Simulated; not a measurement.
# CaH2O2 (model structure): what the settings do to the optical spectrum

Aim: to see which settings the spectrum of CaH2O2 (model structure) depends on, and what each costs. The structure is a model built here, which may or may not match a known phase.

Calculated with an electronic-structure code; DFT, PBE, plane-wave PAW, default files, scalar-relativistic, independent-particle optical response without local fields.

## (1) The starting structure

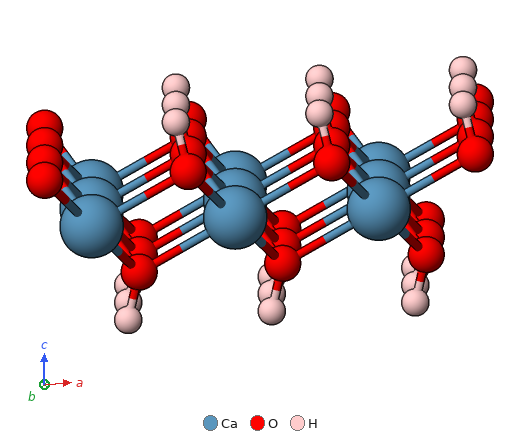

The starting structure, seen nearly edge on (calcium blue, oxygen red, hydrogen pink). 3×3×1 cells are drawn. Bonds to atoms that aren't drawn are left out. Some periodic images of atoms are drawn too.

The cell holds 5 atoms: 1 Ca, 2 O and 2 H. Cell: a = 3.480 Å, b = 3.480 Å, c = 32.489 Å, α = 90.0°, β = 90.0°, γ = 59.8°. All Mg replaced by Ca in a single layer of MgH2O2. Vacuum lies along c. The height across the vacuum is the one that the program set for its solve, not the one typed.

## (2) Relaxation

Spectra hang on bond lengths, so the cell is first brought to its minimum.

This step: DFT, PBE, plane-wave PAW, default files, scalar-relativistic, relaxation.

Contents of input.yaml:

```yaml
crystal:
  lattice:
    - [3.47987877, 0.0, 0.0]
    - [1.75146836, 3.00697768, 0.0]
    - [0.0, 0.0, 19.97103023]
  atoms:
    - { symbol: Ca, position: [0.32734111, 0.33081311, 0.5] }
    - { symbol: O, position: [0.0, 0.0, 0.55747836] }
    - { symbol: O, position: [0.65815421, 0.65815421, 0.44252164] }
    - { symbol: H, position: [0.91421383, 0.07616783, 0.60876819] }
    - { symbol: H, position: [0.58198638, 0.74394038, 0.39123181] }
  periodic: [true, true, false]
kpoints:
  mp_grid: { grid: [9, 9, 1] }
scf:
  occupations: { method: fermi_dirac, width: 0.05 }
hamiltonian:
  xc: pbe
  pseudopotentials: { kind: paw }
output:
  forces: true
  stress: true
relax:
  f_tol: 0.02
  max_steps: 50
  cell: {}
```

On the command line:

```
$ dft run input.yaml --threads 4 --pin off --max-ram 8192MiB --backend cpu --events-out ev --progress --plain --runs-dir out
```

Numbers of over 12 decimals in the logs are rounded to 6 here.

What it wrote:

```text
[...]
cell:  # Å, volume = 370.8390 Å³
    - [3.630619, -0.00664563, 0]
    - [1.821595, 3.140578, 0]
    - [0, 0, 32.488851]
  atoms:
    - { symbol: Ca, position: [0.296337, 0.361817, 0.307352] }
    - { symbol: O, position: [-0.036977, 0.028507, 0.342229] }
    - { symbol: O, position: [0.629648, 0.695131, 0.272475] }
    - { symbol: H, position: [0.963020, 0.028486, 0.371985] }
    - { symbol: H, position: [0.629668, 0.695134, 0.242719] }
[key lines of the parts left out:]
SCF converged after 6 iterations
Free energy (F): -2987.861198 eV
Fermi energy:    -3.025549 eV
P = ½ c Tr σ = 0.0058 N/m
```

Wall time 19 s (4 threads of Intel Xeon 6975P-C (Granite Rapids), shared host); peak memory 0.69 GiB.

With the open boundary the program solves in a cell lengthened to 32.5 Å along the normal; volumes below are of that cell.

The steps of the relaxation:

```csv
step,energy less that of the first step (eV),largest force component (eV/Å),volume (Å³)
1,0.0000,3.6431,339.96
2,-0.4081,1.4729,356.93
3,-0.4415,0.7836,369.60
4,-0.4601,0.4654,370.05
5,-0.2436,2.6289,369.47
6,-0.4721,0.0253,366.66
7,-0.4725,0.0007,366.18
8*,-0.4971,0.0038,366.18
9,-0.4965,0.0047,369.88
10,-0.4960,0.0015,370.84
11*,-0.4988,0.0022,370.84
```

Relaxation steps marked * repeat the geometry before them on a plane-wave basis chosen anew for their cell, so energy and pressure can jump there. Relaxation step 5 was tried and not accepted.

The run keeps the 2 symmetry operations that it works with, so distortions that break them were not tested.

```csv
cell as run,before,after,change
a (Å),3.480,3.631,+4.3 %
b (Å),3.480,3.631,+4.3 %
γ (°),59.78,59.99,+0.4 %
```

The atoms that moved most (Å, along periodic axes as changes of fractional coordinates times the final cell, across vacuum about the mean position):

```csv
atom,dx,dy,dz,length
H4,0.090,-0.150,-0.072,0.190
H5,0.084,-0.154,0.072,0.190
O3,-0.036,0.116,0.015,0.123
O2,-0.082,0.090,-0.015,0.123
Ca1,-0.056,0.098,0.000,0.113
```

The relaxed structure:

```cif
data_structure
_symmetry_space_group_name_H-M 'P 1'
_symmetry_Int_Tables_number 1
_cell_length_a 3.6306
_cell_length_b 3.6306
_cell_length_c 32.4889
_cell_angle_alpha 90.000
_cell_angle_beta 90.000
_cell_angle_gamma 59.990
_cell_volume 370.84
loop_
_atom_site_label
_atom_site_type_symbol
_atom_site_fract_x
_atom_site_fract_y
_atom_site_fract_z
_atom_site_occupancy
Ca1 Ca 0.29634 0.36182 0.30735 1
O2 O 0.96302 0.02851 0.34223 1
O3 O 0.62965 0.69513 0.27247 1
H4 H 0.96302 0.02849 0.37199 1
H5 H 0.62967 0.69513 0.24272 1
```

The relaxation ends with a largest force component of 0.0022 eV/Å.

## (3) Spectrum

The spectrum is a sum over vertical transitions between filled and empty bands at the fixed density, so many empty bands are needed.

This step: DFT, PBE, plane-wave PAW, default files, scalar-relativistic, independent-particle optical response without local fields.

Contents of input.yaml:

```yaml
crystal:
  lattice:
    - [3.6306187688, -0.0066456297, 0.0]
    - [1.8215952507, 3.1405775824, 0.0]
    - [0.0, 0.0, 19.2]
  atoms:
    - { symbol: Ca, position: [0.2963369634, 0.3618172486, 0.5] }
    - { symbol: O, position: [-0.0369769352, 0.0285065926, 0.559017004] }
    - { symbol: O, position: [0.6296476194, 0.6951311472, 0.440982996] }
    - { symbol: H, position: [0.9630198058, 0.0284861354, 0.6093674806] }
    - { symbol: H, position: [0.6296680766, 0.6951344062, 0.3906325194] }
kpoints:
  mp_grid: { grid: [8, 8, 1] }
scf:
  occupations: { method: fixed }
hamiltonian:
  xc: pbe
  pseudopotentials: { kind: paw }
output:
  optics:
    e_range: [0, 20]
    de: 0.05
    sigma: 0.15
    nscf_kmesh: { grid: [12, 12, 1] }
    bands: { spectra_wanted_up_to: 20 }
```

What it wrote:

```text
[...]
Crystal: 5 atoms, lattice volume = 219.155 Å³
Basis set: ecut = 420 eV, 4205 PW (Γ)
Bands: 17, of which v1, the nominal top of the filled ones, is band 12 counted from 1 (11 counted from 0)
[...]
k-points: 21 of 64
[...]
SCF 1 converged in 9 iterations: F = -2987.861481 eV  dr2 = 2.63e-12
[...]
SCF converged after 9 iterations
Free energy (F): -2987.861481 eV
[...]
Fermi energy:    -3.022806 eV
[...]
(head of the table of spectra)
# eps_inf(xx yy zz) = 1.447799 1.447780 1.430246
# eps_inf_bands = all
# eps_inf_summed_bands(xx yy zz) = 1.430310 1.430291 1.416113
# eps_inf_completed(xx yy zz) = 1.447799 1.447780 1.430246
# k_sum = mesh_cells
# eps2_relative_error = 0.0007
# eps_inf_relative_error = 0.0052
# f_sum_n_eff(xx yy zz) = 14.107320 14.106970 15.465559 of n_electrons = 24.000000
# f_sum_n_eff_momentum_only(xx yy zz) = 13.436361 13.436967 14.808395
# n_bands = 79
# n_bands_set_by = photon_energy
# valid_up_to_ev = 24.875659
# evaluated_top_ev = 68.250000
# all_electron_strengths = true
# band_completion = completed
# lanczos_steps = 6
# wanted_up_to_ev = 20.000000
# change_inside_cells = 0.0004 (estimated)
```

The job ended after 15 s (4 threads; peak memory 1.3 GiB; 55 s of CPU time).

Numbers from this step:

- static polarisability along x: 0.6842 Å
- onset (0.5 % absorbance, or the direct gap if higher): 3.728 eV
- strongest absorbance peak: 10.30 eV
- peak absorbance: 9.710 %
- least direct gap on the mesh: 3.715 eV
- bands summed: 79
- spectra valid up to: 24.88 eV
- program's estimate of the k-sum error in Im epsilon: 0.07 %
- electrons in the f-sum: 14.11

The absorbance of the free sheet, E ∥ x or y has structure finer than the step of the table below, so its rows give means over 1 eV, whole bins alone (the curve runs from 0 to 20 eV). Peaks (eV: height): 8.0: 5.23, 10.3: 9.71, 11.8: 4.82, 14.3: 5.12.

Table of absorbance of the free sheet, E ∥ x or y by photon energy; means over each step:

```csv
photon energy (eV),"absorbance of the free sheet, E ∥ x or y (%)"
3,8.3e-4
4,0.602
5,0.769
6,0.904
7,3.17
8,4.66
9,3.83
10,7.21
11,5.91
12,3.76
13,3.31
14,4.18
15,3.20
16,2.89
17,2.74
18,3.11
19,3.53
```

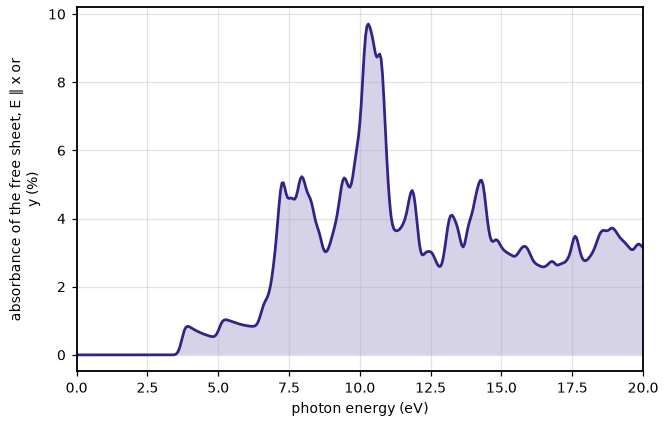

Absorbance of the free sheet, E ∥ x or y, plotted against photon energy.

## (4) Functional PBEsol

Another local or semilocal functional on the same cell shows how much of the result is the choice of functional.

This step: DFT, PBEsol, plane-wave PAW, default files, scalar-relativistic, independent-particle optical response without local fields.

Edit input.yaml of step 3 so:

```diff
@@ -16,3 +16,3 @@
 hamiltonian:
-  xc: pbe
+  xc: pbesol
   pseudopotentials: { kind: paw }
```

What it wrote:

```text
[...]
Crystal: 5 atoms, lattice volume = 219.155 Å³
Basis set: ecut = 420 eV, 4205 PW (Γ)
Bands: 17, of which v1, the nominal top of the filled ones, is band 12 counted from 1 (11 counted from 0)
[...]
k-points: 21 of 64
[...]
SCF 1 converged in 9 iterations: F = -2951.059012 eV  dr2 = 3.80e-13
[...]
SCF converged after 9 iterations
Free energy (F): -2951.059012 eV
[...]
Fermi energy:    -3.036184 eV
[...]
(head of the table of spectra)
# eps_inf(xx yy zz) = 1.457380 1.457362 1.432249
# eps_inf_bands = all
# eps_inf_summed_bands(xx yy zz) = 1.440100 1.440081 1.418276
# eps_inf_completed(xx yy zz) = 1.457380 1.457362 1.432249
# k_sum = mesh_cells
# eps2_relative_error = 0.0007
# eps_inf_relative_error = 0.0052
# f_sum_n_eff(xx yy zz) = 14.168947 14.168645 15.509952 of n_electrons = 24.000000
# f_sum_n_eff_momentum_only(xx yy zz) = 13.524180 13.524942 14.864644
# n_bands = 79
# n_bands_set_by = photon_energy
# valid_up_to_ev = 24.887267
# evaluated_top_ev = 68.050000
# all_electron_strengths = true
# band_completion = completed
# lanczos_steps = 6
# wanted_up_to_ev = 20.000000
# change_inside_cells = 0.0004 (estimated)
```

Run time: 13 s. Hardware: 4 threads; peak memory 1.2 GiB; 51 s of CPU time.

Numbers from this step:

- static polarisability along x: 0.6988 Å
- onset (0.5 % absorbance, or the direct gap if higher): 3.775 eV
- strongest absorbance peak: 10.32 eV
- peak absorbance: 9.566 %
- least direct gap on the mesh: 3.770 eV
- spectra valid up to: 24.89 eV
- electrons in the f-sum: 14.17

The absorbance of the free sheet has structure finer than the step of the table below, so its rows give means over 1 eV, whole bins alone (the curve runs from 0 to 20 eV). Peaks (eV: height): base run 8.0: 5.23, 10.3: 9.71, 11.8: 4.82, 14.3: 5.12; functional PBEsol 7.8: 5.49, 10.3: 9.54, 14.2: 5.15.

The runs together. Absorbance of the free sheet against photon energy; means over each step:

```csv
photon energy (eV),base run (%),functional PBEsol (%)
3,8.3e-4,2.0e-4
4,0.602,0.601
5,0.769,0.797
6,0.904,1.01
7,3.17,3.46
8,4.66,4.79
9,3.83,3.86
10,7.21,7.06
11,5.91,6.23
12,3.76,3.76
13,3.31,3.36
14,4.18,4.26
15,3.20,3.22
16,2.89,2.84
17,2.74,2.82
18,3.11,3.23
19,3.53,3.45
```

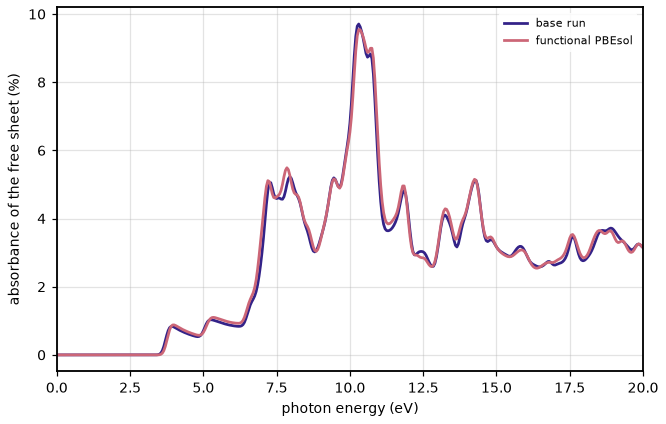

Absorbance of the free sheet, plotted against photon energy.

The static polarisability goes from 0.684 to 0.699 Å, the least direct gap goes from 3.72 to 3.77 eV, the onset goes from 3.73 to 3.78 eV and the strongest peak stays at 10.3 eV, at about the same cost.

## (5) Line width, 0.03 eV

Only the lines' width or shape changes, not the transitions.

This step: DFT, PBE, plane-wave PAW, default files, scalar-relativistic, independent-particle optical response without local fields.

Edit input.yaml of step 4 so:

```diff
@@ -16,3 +16,3 @@
 hamiltonian:
-  xc: pbesol
+  xc: pbe
   pseudopotentials: { kind: paw }
@@ -22,3 +22,3 @@
     de: 0.05
-    sigma: 0.15
+    sigma: 0.03
     nscf_kmesh: { grid: [12, 12, 1] }
```

What it wrote:

```text
[...]
Crystal: 5 atoms, lattice volume = 219.155 Å³
Basis set: ecut = 420 eV, 4205 PW (Γ)
Bands: 17, of which v1, the nominal top of the filled ones, is band 12 counted from 1 (11 counted from 0)
[...]
k-points: 21 of 64
[...]
SCF 1 converged in 9 iterations: F = -2987.861481 eV  dr2 = 2.63e-12
[...]
SCF converged after 9 iterations
Free energy (F): -2987.861481 eV
[...]
Fermi energy:    -3.022806 eV
[...]
(head of the table of spectra)
# eps_inf(xx yy zz) = 1.447715 1.447695 1.430285
# eps_inf_bands = all
# eps_inf_summed_bands(xx yy zz) = 1.429337 1.429315 1.415537
# eps_inf_completed(xx yy zz) = 1.447715 1.447695 1.430285
# k_sum = mesh_cells
# eps2_relative_error = 0.0008
# eps_inf_relative_error = 0.0053
# f_sum_n_eff(xx yy zz) = 13.966570 13.965903 15.382533 of n_electrons = 24.000000
# f_sum_n_eff_momentum_only(xx yy zz) = 13.328009 13.327058 14.746401
# n_bands = 77
# n_bands_set_by = photon_energy
# valid_up_to_ev = 25.119431
# evaluated_top_ev = 67.150000
# all_electron_strengths = true
# band_completion = completed
# lanczos_steps = 6
# wanted_up_to_ev = 20.000000
# change_inside_cells = 0.0004 (estimated)
```

It took 14 s on 4 threads; peak memory 1.2 GiB; 54 s of CPU time.

Numbers from this step:

| Quantity | Value |
| --- | --- |
| static polarisability along x | 0.6841 Å |
| onset (0.5 % absorbance, or the direct gap if higher) | 3.720 eV |
| strongest absorbance peak | 10.73 eV |
| peak absorbance | 11.43 % |
| least direct gap on the mesh | 3.715 eV |
| bands summed | 77 |
| spectra valid up to | 25.12 eV |
| program's estimate of the k-sum error in Im epsilon | 0.08 % |
| electrons in the f-sum | 13.97 |

The absorbance of the free sheet has structure finer than the step of the table below, so its rows give means over 1 eV, whole bins alone (the curve runs from 0 to 20 eV). Peaks (eV: height): base run 8.0: 5.23, 10.3: 9.71, 11.8: 4.82, 14.3: 5.12; line width, 0.03 eV 7.3: 6.27, 7.9: 5.74, 10.2: 10.9, 10.5: 10.9, 10.8: 11.2, 11.8: 5.54, 14.3: 6.02.

The runs together. Absorbance of the free sheet against photon energy; means over each step:

```csv
photon energy (eV),base run (%),"line width, 0.03 eV (%)"
3,8.3e-4,0
4,0.602,0.606
5,0.769,0.769
6,0.904,0.880
7,3.17,3.18
8,4.66,4.67
9,3.83,3.85
10,7.21,7.23
11,5.91,5.83
12,3.76,3.76
13,3.31,3.34
14,4.18,4.18
15,3.20,3.15
16,2.89,2.89
17,2.74,2.70
18,3.11,3.14
19,3.53,3.55
```

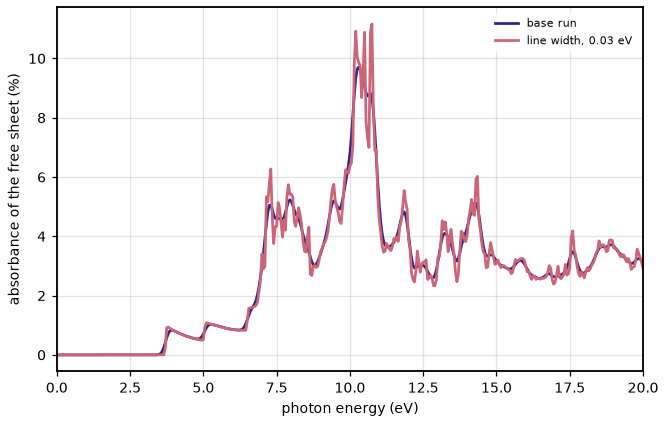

Absorbance of the free sheet against photon energy.

The static polarisability stays at 0.684 Å, the least direct gap stays at 3.72 eV, the onset goes from 3.73 to 3.72 eV and the strongest peak goes from 10.3 to 10.7 eV, at about the same cost.

## (6) Another setting tried

In this try the input is made faulty on purpose, to show what that does.

Edit input.yaml of step 5 so:

```diff
@@ -15,2 +15,3 @@
   occupations: { method: fixed }
+  max_iter: 60
 hamiltonian:
@@ -22,4 +23,5 @@
     de: 0.05
-    sigma: 0.03
-    nscf_kmesh: { grid: [12, 12, 1] }
+    sigma: 0.15
+    nscf_kmesh: { grid: [1, 1, 1] }
     bands: { spectra_wanted_up_to: 20 }
+    kdotp_interpolation: "off"
```

What it wrote:

```text
Warning: the atoms were moved onto the symmetric positions of the space group found under crystal.symmetry.tolerance 1.0e-5 (fractional; no operation is sought that the atoms, as they stand in a round, miss by more than twice it, and no atom is moved by as much as it), and the run uses the moved positions. Before a round's move an operation carried an atom to 3.51e-5 Å from where it should land, the largest such dist [...]
[...]
Crystal: 5 atoms, lattice volume = 219.155 Å³
Basis set: ecut = 420 eV, 4205 PW (Γ)
Bands: 17, of which v1, the nominal top of the filled ones, is band 12 counted from 1 (11 counted from 0)
Symmetry: 4 space group operations
[...]
k-points: 21 of 64
[...]
SCF iter   1: F=—  HF=-2987.861298 eV  |F-HF|=—  |Δ(HF+E_count)|=         —  Δρ=1.30e-3  dr2=3.74e-3  ethr=1.77e-3  ⟨swp⟩=5.7  Hψ=1828  notcnv=0  defer=53
[...]
SCF iter   9: F=-2987.861481 eV  HF=-2987.861481 eV  |F-HF|=6.37e-12  |Δ(HF+E_count)|=  5.91e-12  Δρ=5.33e-8  dr2=2.63e-12  ethr=1.00e-12  ⟨swp⟩=10.0  Hψ=2181  notcnv=0
SCF 1 converged in 9 iterations: F = -2987.861481 eV  dr2 = 2.63e-12
[...]
NSCF: frozen V_eff on 1 k-points
SCF converged after 9 iterations
Free energy (F): -2987.861481 eV
[...]
Internal energy: -2987.861481 eV  (E = F + TS)
E sigma→0 (E₀):  -2987.861481 eV
Fermi energy:    -3.022806 eV
[...]
--- Band table (eV; the first three rows and the last of 21) ---
  k-point 0: bands = [... 8 lower, -3.9622, -3.9617, -3.0232, -3.0228, 0.6926, 1.0722, 2.0180, 2.9095, ... 1 higher]
  k-point 1: bands = [... 8 lower, -3.9226, -3.9119, -3.2882, -3.0844, 0.9910, 1.2703, 2.2669, 3.1264, ... 1 higher]
  k-point 2: bands = [... 8 lower, -3.8782, -3.8271, -3.7948, -3.2274, 1.7500, 1.8831, 2.9909, 3.7875, ... 1 higher]
  k-point 20: bands = [... 8 lower, -4.5014, -3.8146, -3.6832, -3.4280, 3.5702, 3.9993, 4.0235, 4.4291, ... 1 higher]
```

The job ended after 1.7 s (4 threads; peak memory 0.52 GiB; 5.3 s of CPU time).

Reading the cycles: dr2 is the Hartree energy of the density residual (eV), the measure of convergence; HF is the Harris–Foulkes estimate of the energy, which meets the free energy F at convergence.

The run finished. A setting was moved off its sound value on purpose, so it serves as a test and not as the result.

The fault put into the input: one k-point with the interpolation off (output.optics.kdotp_interpolation = "off" and output.optics.nscf_kmesh.grid = [1, 1, 1]).

The base run's input doesn't have this fault.

The static polarisability goes from 0.684 to 1.51 Å and the least direct gap stays at 3.72 eV, in 12 % of the base run's time.

The absorbance of the free sheet has structure finer than the step of the table below, so its rows give means over 1 eV, whole bins alone (the curve runs from 0 to 20 eV). Peaks (eV: height): sound run 8.0: 5.23, 10.3: 9.71, 11.8: 4.82, 14.3: 5.12; this run 3.7: 23.3, 6.5: 18.0, 8.0: 23.3, 9.8: 20.5, 10.8: 19.3, 17.6: 35.3, 18.5: 18.0.

The runs together. Absorbance of the free sheet against photon energy; means over each step:

```csv
photon energy (eV),sound run (%),this run (%)
2,0,0
3,8.3e-4,0.175
4,0.602,6.64
5,0.769,2.35
6,0.904,2.46
7,3.17,3.59
8,4.66,7.18
9,3.83,7.87
10,7.21,5.92
11,5.91,7.47
12,3.76,0.737
13,3.31,0.446
14,4.18,4.12
15,3.20,0.571
16,2.89,0.101
17,2.74,2.72
18,3.11,11.4
19,3.53,2.34
```

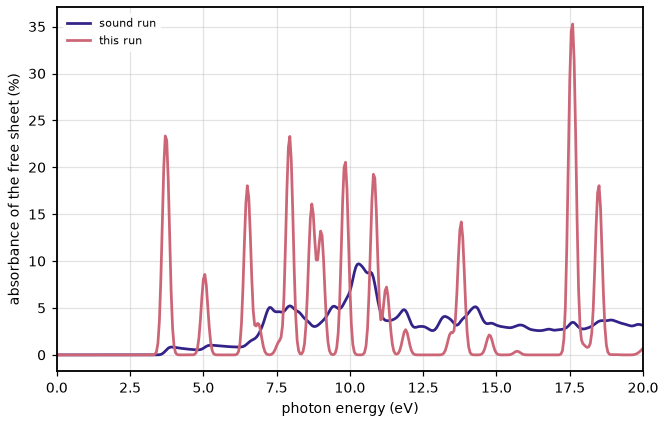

Absorbance of the free sheet against photon energy.

[end of part 1 of 2]

[Logs are printed without paths, hosts, clocks, repeated set-up lines and the standing remarks that a program may print on its own settings, such as how far it seeks lower states.]

[Hosts, paths, dates, database ids (printed as entryN), source tags and the programs' standing remarks are cut or masked in the printed files.]
